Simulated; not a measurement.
# O_i (6-fold void) (−2) in a 64-atom cell of LiLaO2 (P2_1/c), part 2 of 2

Aim: the structure, spin and electronic states of O_i (6-fold void) in LiLaO2 (P2_1/c) with charge −2. The model is a cell of 64 host atoms with 1 O put in.

Plane-wave PAW DFT, PBEsol; relaxation and single points of a defect supercell at fixed charge in a uniform background.

So far: Set-up; Geometry, PBEsol.

**2. Geometry, PBEsol (continued)**

Level of this step: plane-wave PAW DFT, PBEsol; relaxation of all atoms of a defect supercell at fixed charge in a uniform background.

Relaxation path:

| step | energy less that of the first step (eV) | largest force component (eV/Å) |
| --- | --- | --- |
| 1 | 0.0000 | 3.2329 |
| 2 | -2.5088 | 1.5938 |
| 3 | -3.1208 | 0.9150 |
| 4 | -3.4654 | 0.3595 |
| 5 | -3.4378 | 0.4019 |
| 6 | -3.5718 | 0.1795 |
| 7 | -3.6019 | 0.1802 |
| 8 | -3.6253 | 0.1548 |
| 9 | -3.6462 | 0.1608 |
| 10 | -3.6598 | 0.0966 |
| 11 | -3.6651 | 0.0409 |
| 12 | -3.6676 | 0.0362 |
| 13 | -3.6693 | 0.0220 |
| 14 | -3.6706 | 0.0251 |
| 15 | -3.6722 | 0.0349 |
| 16 | -3.6735 | 0.0644 |
| 17 | -3.6767 | 0.0321 |
| 18 | -3.6776 | 0.0487 |
| 19 | -3.6792 | 0.0190 |
| 20 | -3.6792 | 0.0190 |

Relaxation step 5 was tried and not accepted.

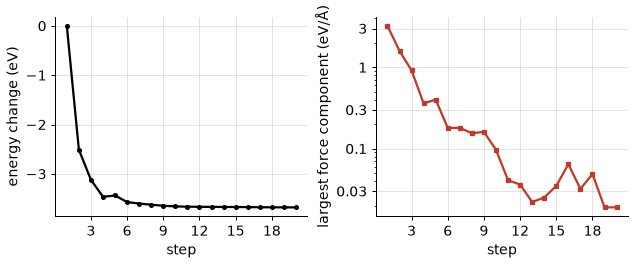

Energy and largest force along the relaxation.

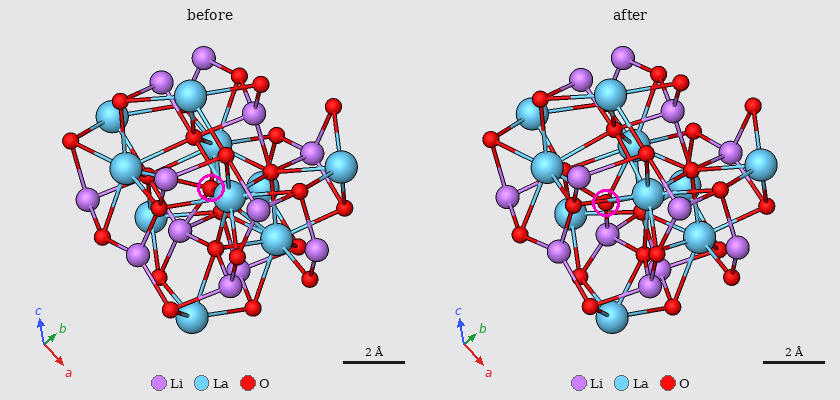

Before and after: the atoms that start within 5 Å of the centre. O65, which moves most, is ringed if it is among them.

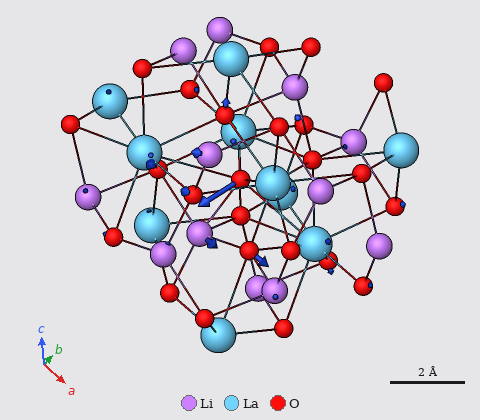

Displacements in the relaxation from the typed sites near the centre, exaggerated, the mean shift taken out; the longest in the cell stands for 0.99 Å.

The atoms that moved most (Å, from the sites as typed, ahead of the random displacement, the mean shift of all atoms taken out):

| atom | dx | dy | dz | length |
| --- | --- | --- | --- | --- |
| O65 | -0.648 | -0.199 | -0.726 | 0.993 |
| Li4 | 0.139 | 0.039 | 0.461 | 0.483 |
| O61 | -0.207 | 0.117 | 0.292 | 0.377 |
| Li5 | -0.110 | -0.050 | 0.318 | 0.340 |
| O43 | 0.155 | -0.256 | -0.048 | 0.303 |
| Li9 | -0.037 | 0.035 | -0.273 | 0.277 |
| O49 | -0.001 | 0.086 | -0.250 | 0.265 |
| O34 | 0.202 | 0.074 | -0.047 | 0.220 |

The largest force component ends at 0.0190 eV/Å, within the tolerance of 0.02 eV/Å. The energy fell by 3.68 eV, counted from the randomly displaced start.

Neighbours of O65 at the end:

| atom | distance (Å) |
| --- | --- |
| Li5 | 1.757 |
| O61 | 2.137 |
| La17 | 2.269 |
| La31 | 2.362 |
| O34 | 2.559 |
| O43 | 2.572 |
| La22 | 2.634 |
| Li15 | 2.644 |

**3. Levels and charges at this geometry**

Defect states can disperse in a cell of this size, so the energy is taken again at a 2×2×2 shifted mesh, on the relaxed structure. This run also reports how far each state near the gap is spread, and the spin density at the nuclei.

The sampling is now a 2×2×2 shifted mesh.

Input file qm2_M2.point/input.yaml:

```yaml
crystal:
  checkpoint: "../qm2_M2.relax.run"
  host: checkpoint
total_charge: -2
basis:
  ecutwfc: 420
  xc_grid: 2
hamiltonian:
  xc: pbesol
kpoints:
  mp_grid: { grid: [2, 2, 2], shift: [0.5, 0.5, 0.5] }
magnetization:
  spin_polarized: true
  initial_magnetization: 2
  spin_locking: { lock_magnetization: hard }
scf:
  occupations: { method: fermi_dirac, width: 0.01 }
  max_iter: 80
output:
  forces: true
  eigenvalues: true
  charged_corrections:
    epsilon: [4.5, 4.58, 4.51]
    static_epsilon: [[20.94, 0.0, 1.74], [0.0, 19.87, 0.0], [1.74, 0.0, 23.55]]
    defect_position: [0.165651, 0.562447, 0.500362]
  eigenstates: { localisation: true }
  populations: true
  efg: {}
  band_densities: [{ bands: [v1, v1] }, { bands: [c1, c1] }]
  write_density: true
  write_potential: true
  volumetric_format: npy
  elf: true
checkpoint:
  read: "../qm2_M2.relax.run"
  write: "../qm2_M2.point.run"
  compress: false
  write_wavefunctions: false
  write_every: 100000
```

On the command line:

```sh
$ dft run input.yaml --threads 4 --pin off --max-ram 7536MiB --backend cpu --events-out ev --progress --plain --runs-dir out
```

Numbers of over 12 decimals in the logs are rounded to 6 here.

Output:

```text
[...]
crystal.checkpoint: the structure is that of <dir>, a `relax` run, at its step 20: its result, under pbesol at a charge of -2 e; 65 atoms read, 0 with a starting moment; crystal.structure_sha256 for this input is
La: projections on atomic orbitals take those of the free atom [Kr 4d10] 4f0 5s2 5p6 5d1 6s2, of charge +0.00 (hamiltonian.pseudopotentials.projection_atoms); the dataset's partial waves leave at most 1.9e-5 of an orbital's norm unspanned inside its sphere
La: output.efg is read without spin–orbit coupling, which moves field gradients at and beside such atoms by some per cent and up to a factor of two; PAW files take it under magnetization.noncollinear and magnetization.spin_orbit
[...]
Crystal: 65 atoms, lattice volume = 819.245 Å³
Basis set: ecut = 420 eV, 16015 PW (Γ), exchange–correlation on 150×128×150 points (8 copies of the dense FFT grid, shifted against one another)
Bands: 278, of which v1, the nominal top of the filled ones, is band 212 counted from 1 (211 counted from 0)
Symmetry: 1 space group operations
[...]
k-points: 4 of 8 (time reversal used)
[...]
Starting moments: Σ|m| = 2 μB on 65 of 65 sites; this step starts from the density that it was given
[...]
SCF iter   9: F=-120411.667782 eV  HF=-120411.667782 eV  |F-HF|=3.35e-10  |Δ(HF+E_count)|=   5.40e-9  Δρ=4.00e-7 (↑3.21e-7 ↓4.00e-7)  dr2=4.43e-9  dr2_m=1.88e-10  M=2.000 μB ∫|m|=2.123 μB  ethr=1.53e-11  ⟨swp⟩=8.0  Hψ=12256  notcnv=0
SCF 1 converged in 9 iterations: F = -120411.667782 eV  dr2 = 4.43e-9
[...]
SCF converged after 9 iterations
Stability checked in part: among states of this total moment the steps that led to this state did not find it unstable. No probe was made; neither looks for a lower state of another moment (fixed_total_moment; see scf.lower_state_search)
Magnetization: 2.0000 μB (213.0000 up, 211.0000 down)
Absolute magnetization: 2.1300 μB (∫|ρ↑−ρ↓|, with the PAW one-centre terms)
[...]
Per-site moments (μB) at R_I (Å): [(0.00229617, 0.770310), (0.000213757, 0.781524), (0.000446119, 0.778614), [... 62 left out ...]
Free energy (F): -120411.667782 eV
[...]
Internal energy: -120411.667782 eV  (E = F + TS)
E sigma→0 (E₀):  -120411.667782 eV
Entropy (-TS):   -0.000000 eV (-0.000 meV/atom)
Fermi energy:    11.166467 (↑ 12.475931, ↓ 9.395684) eV
[...]
--- Forces (eV/Å), atoms counted from 1 ---
  atom   1  Li    -0.00283698    -0.01251095     0.00065661
  atom   2  Li     0.00222487     0.00297983    -0.00653474
  [... 2 atoms left out ...]
  atom   5  Li     0.00274159    -0.00640509    -0.00578450
  [... 11 atoms left out ...]
  atom  17  La     0.02057556    -0.01005642    -0.00798062
  [... 4 atoms left out ...]
  atom  22  La    -0.01490991     0.00204800    -0.02622446
  [... 11 atoms left out ...]
  atom  34  O     -0.00481887    -0.02015774     0.00664919
  [... 3 atoms left out ...]
  atom  38  O     -0.00816583    -0.00358874     0.01759301
  [... 4 atoms left out ...]
  atom  43  O     -0.00613814    -0.00378057    -0.01105376
  [... 2 atoms left out ...]
  atom  46  O     -0.01295187    -0.00974525     0.00971396
  [... 14 atoms left out ...]
  atom  61  O      0.00812587     0.02087561     0.02998145
  [... 3 atoms left out ...]
  atom  65  O      0.01912243    -0.00235555    -0.00994261
  max |Σ_I F_I| component: 2.40e-5 eV/Å
--- PAW observables at the nuclei: V_zz in 10²¹ V/m², potentials from the cell's mean, atoms counted from 1 ---
  [... 2 lines on atoms farther from the defect left out ...]
  atom   2  Li V_zz =    -0.089722   η = 0.6342   by run symmetry: allowed
            electrostatic potential = -174.292556 V   contact ρ = 93.128818 e/Å³   contact ρ_s (e/Å³): all electrons +0.001584, valence +0.001584
  [... 4 lines on atoms farther from the defect left out ...]
  atom   5  Li V_zz =    +0.324481   η = 0.9914   by run symmetry: allowed
[...]
atom  17  La V_zz =   -20.714695   η = 0.2677   by run symmetry: allowed
[...]
atom  22  La V_zz =   +11.088197   η = 0.9158   by run symmetry: allowed
[...]
atom  34  O  V_zz =    +1.949276   η = 0.5960   by run symmetry: allowed
[...]
atom  38  O  V_zz =    -1.305169   η = 0.7138   by run symmetry: allowed
[...]
atom  43  O  V_zz =    -1.940404   η = 0.5672   by run symmetry: allowed
[...]
atom  46  O  V_zz =    +1.317107   η = 0.9115   by run symmetry: allowed
[...]
atom  61  O  V_zz =    +8.332985   η = 0.2792   by run symmetry: allowed
[...]
atom  65  O  V_zz =   +12.473367   η = 0.3154   by run symmetry: allowed
[...]
--- Charged-cell corrections in eV (Makov–Payne, q = -2.000 e, ε = [4.500, 4.580, 4.510] of the electrons, [[20.940, 0.000, 1.740], [0.000, 19.870, 0.000], [1.740, 0.000, 23.550]] with the ions) ---
[...]
F Makov-Payne    = n/a  (the rows are of the electrons' constant alone; dft place-levels tells what screens the charge)
[...]
--- Band table (eV; the first three rows and the last of 8) ---
[...]
[... further k-points left out ...]
--- Löwdin populations: 65 sites ---
  site symbol       q [e]    m [muB]
     0     Li      2.2630     0.0012
     1     Li      2.2616     0.0012
  [... 2 atoms left out ...]
     4     Li      2.2633    -0.0029
  [... 11 atoms left out ...]
    16     La     10.2626    -0.0092
  [... 4 atoms left out ...]
    21     La     10.2670     0.0199
  [... 11 atoms left out ...]
    33      O      6.6775     0.0452
  [... 3 atoms left out ...]
    37      O      6.6917     0.0008
  [... 4 atoms left out ...]
    42      O      6.5816     0.0238
  [... 2 atoms left out ...]
    45      O      6.6702     0.0016
  [... 14 atoms left out ...]
    60      O      6.5904     0.3831
  [... 3 atoms left out ...]
    64      O      6.4857     0.4894
  spilling = 0.004594 (of n_electrons = 424.000000)
--- Band densities, each state counted as filled ---
  window                                       electrons  max residual (eV)  cut levels
  bands: [v1, v1]                    1.000000 + 1.000000             2.4e-4           0
  bands: [c1, c1]                    1.000000 + 1.000000             5.0e-4           0
```

The job ended after 3.1 min (4 threads of Arm Neoverse V2, shared host; peak memory 4.9 GiB; 12 min of CPU time).

The column dr2 measures how far the density is from self-consistency, as an energy; F and HF (Harris–Foulkes) agree once it is small.

Under PBEsol at a 2×2×2 shifted mesh the largest force component on this structure is 0.07 eV/Å.

From eigenstates.tsv, first k-point; energies on the run's zero. The participation number counts the atoms that a state is spread over, of 65; bands count from 0.

| spin | band | energy (eV) | occupation | participation | largest share on | share |
| --- | --- | --- | --- | --- | --- | --- |
| down | 205 | 8.448 | 1.00 | 32.0 | O65 | 0.06 |
| down | 206 | 8.506 | 1.00 | 30.6 | O36 | 0.06 |
| down | 207 | 8.551 | 1.00 | 32.9 | O60 | 0.07 |
| down | 208 | 8.594 | 1.00 | 33.4 | O36 | 0.07 |
| down | 209 | 8.744 | 1.00 | 12.7 | O43 | 0.19 |
| down | 210 | 8.756 | 1.00 | 13.8 | O65 | 0.21 |
| down | 211 | 10.005 | 0.00 | 3.5 | O65 | 0.42 |
| down | 212 | 12.741 | 0.00 | 33.2 | La25 | 0.07 |
| down | 213 | 12.770 | 0.00 | 38.6 | La30 | 0.06 |
| down | 214 | 12.828 | 0.00 | 37.2 | La31 | 0.06 |
| down | 215 | 12.892 | 0.00 | 32.4 | La32 | 0.08 |
| up | 207 | 8.512 | 1.00 | 29.9 | O60 | 0.09 |
| up | 208 | 8.558 | 1.00 | 32.6 | O36 | 0.06 |
| up | 209 | 8.628 | 1.00 | 18.9 | O43 | 0.13 |
| up | 210 | 8.688 | 1.00 | 27.7 | O64 | 0.08 |
| up | 211 | 8.952 | 1.00 | 5.7 | O65 | 0.31 |
| up | 212 | 12.328 | 1.00 | 14.2 | La25 | 0.15 |
| up | 213 | 12.713 | 0.00 | 34.8 | La23 | 0.07 |
| up | 214 | 12.767 | 0.00 | 37.2 | La22 | 0.07 |
| up | 215 | 12.858 | 0.00 | 31.7 | La32 | 0.08 |
| up | 216 | 12.926 | 0.00 | 36.4 | La32 | 0.07 |
| up | 217 | 12.980 | 0.00 | 36.4 | La21 | 0.07 |

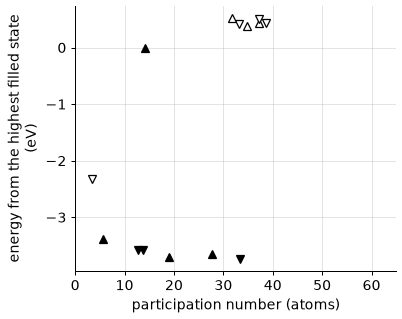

States next to the filling edge at the first k-point: energy against spread. Filled marks are occupied, open marks empty; triangles up and down are the spins.

Under PBEsol at the first k-point of a 2×2×2 shifted mesh, the highest filled state is spin up, spread over 14 of 65 atoms, and the lowest empty one, 2.32 eV below it, is spin down, spread over 3 of 65 atoms.

Valence electrons by atom (Löwdin), nearest atoms first, with the excess over far atoms of the same element, which can also hold differences between inequivalent host sites (the log counts sites from 0):

| atom | distance from the centre (Å) | electrons | excess |
| --- | --- | --- | --- |
| O65 | 0.99 | 6.486 | -0.210 |
| La22 | 1.93 | 10.267 | -0.062 |
| O46 | 2.08 | 6.670 | -0.025 |
| La17 | 2.09 | 10.263 | -0.066 |
| Li5 | 2.11 | 2.263 | 0.001 |
| O34 | 2.22 | 6.678 | -0.018 |
| O61 | 2.31 | 6.590 | -0.105 |
| O38 | 2.73 | 6.692 | -0.004 |

The largest moments in the atoms' spheres: O65 0.41, O61 0.32, La25 0.06, La23 0.05, La30 0.05, O34 0.04 μB.

Isotropic hyperfine couplings from the contact spin densities (Fermi contact term with core polarisation, no dipolar part), the largest:

| atom | isotope | distance from the centre (Å) | contact spin density (e/Å³) | A (MHz) |
| --- | --- | --- | --- | --- |
| O61 | 17O | 2.31 | 0.625 | -28.1 |
| O65 | 17O | 0.99 | 0.466 | -20.9 |
| La31 | 139La | 2.97 | 0.370 | 17.4 |
| La17 | 139La | 2.09 | -0.270 | -12.7 |
| La18 | 139La | 5.67 | -0.133 | -6.2 |
| La25 | 139La | 4.72 | 0.130 | 6.1 |
| Li13 | 7Li | 3.79 | 0.0455 | 5.9 |
| La30 | 139La | 3.02 | -0.112 | -5.3 |
| La22 | 139La | 1.93 | -0.110 | -5.2 |
| La21 | 139La | 4.36 | -0.105 | -5.0 |

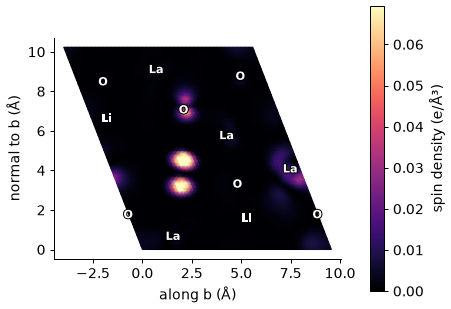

Spin density in the bc plane at fractional x = 0.166, through the centre, with atoms of Li and La and O within 0.45 Å of it.

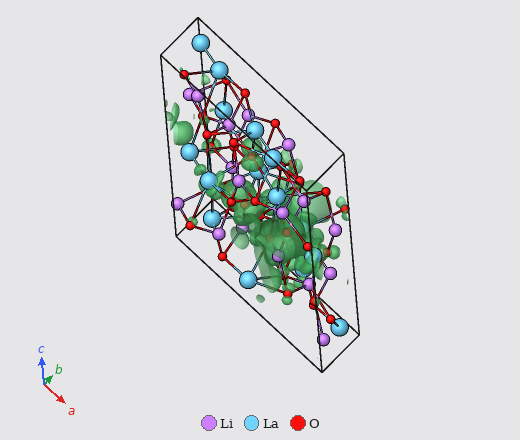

Surface of spin density = 0.0081 e/Å³, which holds about 70 % of the integral of its size. Bonds to atoms that aren't drawn are left out.

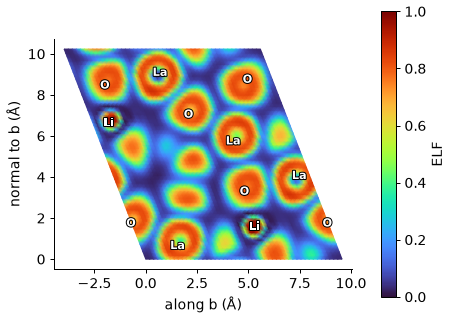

ELF in the bc plane at fractional x = 0.166, through the centre, with atoms of Li and La and O within 0.45 Å of it. It is the smooth field of the valence electrons, not physical close to the nuclei.

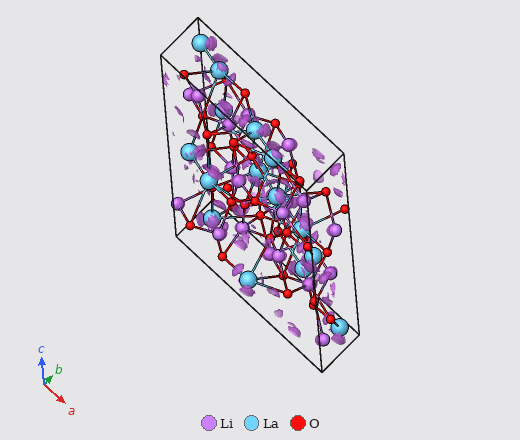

Surface of ELF = 0.85. Bonds to atoms that aren't drawn are left out.

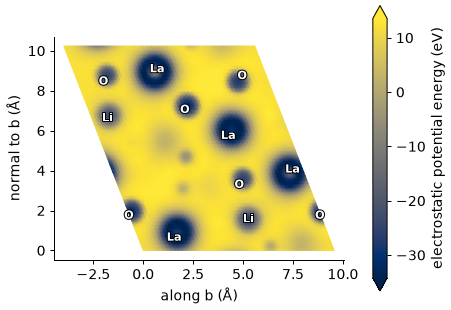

Electrostatic potential energy in the bc plane at fractional x = 0.166, through the centre, with atoms of Li and La and O within 0.45 Å of it. With pseudopotentials it is smooth inside the atoms' cores, unlike the true potential.

**4. Summary of results**

| Property | Result |
| --- | --- |
| charge | −2 |
| total moment | 2.00 μB, locked in the input |
| energy over the lowest state of this charge, uncorrected | 3.10 eV |
| energy gained in the first finished relaxation of this state as set up | 3.68 eV, from the start as set up |
| largest displacement from the places given at the start | 0.99 Å |
| neighbours of O65 | Li 1.76, O 2.14, La 2.27, La 2.36, O 2.56, O 2.57 Å |
| highest filled state at the first k-point | spin up, spread over 14 of 65 atoms |
| lowest empty state at the first k-point | 2.32 eV below it, spin down, spread over 3 of 65 atoms |
| largest contact hyperfine coupling | -28 MHz (17O, O61) |

In words: At charge −2 the cell relaxes by 3.68 eV from its start (a figure that depends in part on that start) in its first finished relaxation; after the last one (PBEsol) atoms stand up to 0.99 Å from the places given at the start; at the first k-point the highest filled state is spread over 14 of 65 atoms and the lowest empty one lies 2.32 eV below it. Another run of this charge, with another spin or start, lies 3.10 eV lower under PBEsol at a 2×2×2 shifted mesh, so this is not the ground state. The energy fell by 3.679 eV from the randomly displaced start; against the sites as typed, O65 ends farthest off, by 0.99 Å, once the mean shift is taken out. O65 ends 0.99 Å from where it was put, so the defect's name tells the start alone. What this leaves open: PBEsol makes the gap too small and tends to spread out bound carriers; spin–orbit coupling, which can matter with heavy atoms, is left out.

[Logs are printed without paths, hosts, clocks, repeated set-up lines and the standing remarks that a program may print on its own settings, such as how far it seeks lower states.]

[Hosts, paths, dates, database ids (printed as entryN), source tags and the programs' standing remarks are cut or masked in the printed files.]

[A defect's name tells the site on which it was built; relaxed atoms can leave that site.]

[For some hosts the program warned that the k-mesh of the response run may be too coarse for force constants and the static dielectric constant; such warnings are not shown here.]
